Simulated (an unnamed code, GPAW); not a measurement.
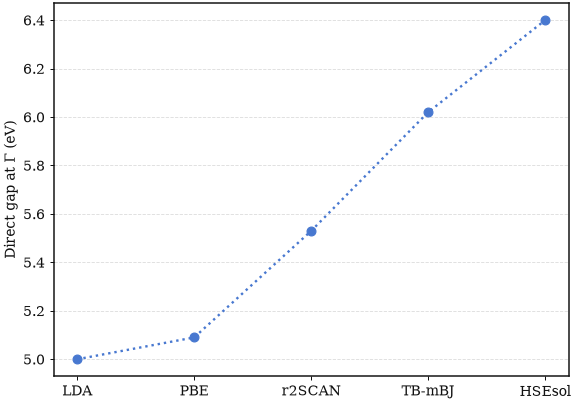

Direct gap at Γ, by several methods on one cell of CSO, space group R3m, 3 atoms in the primitive cell; a = 6.588 Å, c = 6.071 Å (hexagonal axes). All runs are without spin-orbit coupling and carry no moments. The smallest gap is indirect or lies off these points.

### How do the methods rank at Γ?

From low to high: LDA 5.00, PBE 5.09, r2SCAN 5.53, TB-mBJ 6.02, HSEsol 6.40 eV. Too close to rank are LDA against PBE (different bases, potentials and cutoffs).

| method | program | Γ (eV) |
| --- | --- | --- |
| LDA | unnamed-code LAPW | 5.00 |
| PBE | unnamed code | 5.09 |
| r2SCAN | unnamed code | 5.53 |
| TB-mBJ | GPAW | 6.02 |
| HSEsol | unnamed code | 6.40 |

Settings. LDA: all-electron LAPW, 7×7×7 k mesh, Fermi-Dirac smearing of 0.05 eV (unnamed code). PBE: unnamed-code PAW, 7×7×7 k mesh, 420 eV cutoff, Fermi-Dirac smearing of 0.05 eV (unnamed code). r2SCAN: unnamed-code PAW, 7×7×7 k mesh, 500 eV cutoff, Fermi-Dirac smearing of 0.05 eV (unnamed code). TB-mBJ: GPAW PAW data sets for LDA (gpaw-data 1.2.1), 6×6×6 k mesh, 800 eV cutoff, Fermi-Dirac smearing of 0.05 eV (GPAW 26.7.0). HSEsol: unnamed-code PAW, 4×4×4 k mesh, 420 eV cutoff, fixed occupations (unnamed code).

These are five of the 10 methods that were run on this cell. The runs come from different programs and meshes, which adds differences of its own. The cell comes from a database of computed structures, and whether it is the stable form of this composition wasn't checked. LDA, GGA and most meta-GGA functionals understate gaps. r2SCAN, TB-mBJ and HSEsol: the PAW data sets were made with another functional. TB-mBJ: this is a model potential built to give gaps, with no total energy. Over all k points computed the smallest gap is 4.78 eV in LDA, 4.92 eV in PBE, 5.37 eV in r2SCAN, 5.93 eV in TB-mBJ and 6.26 eV in HSEsol, and such a mesh can miss a smaller one.

Run times: PBE single point in the unnamed code, 4.5 s on one thread; r2SCAN single point in the unnamed code, 10 s on 2 threads; LDA single point in the unnamed code, 86 s on 2 threads. This isn't a like-for-like benchmark. The hosts were shared with other jobs. The unnamed code was a development build.
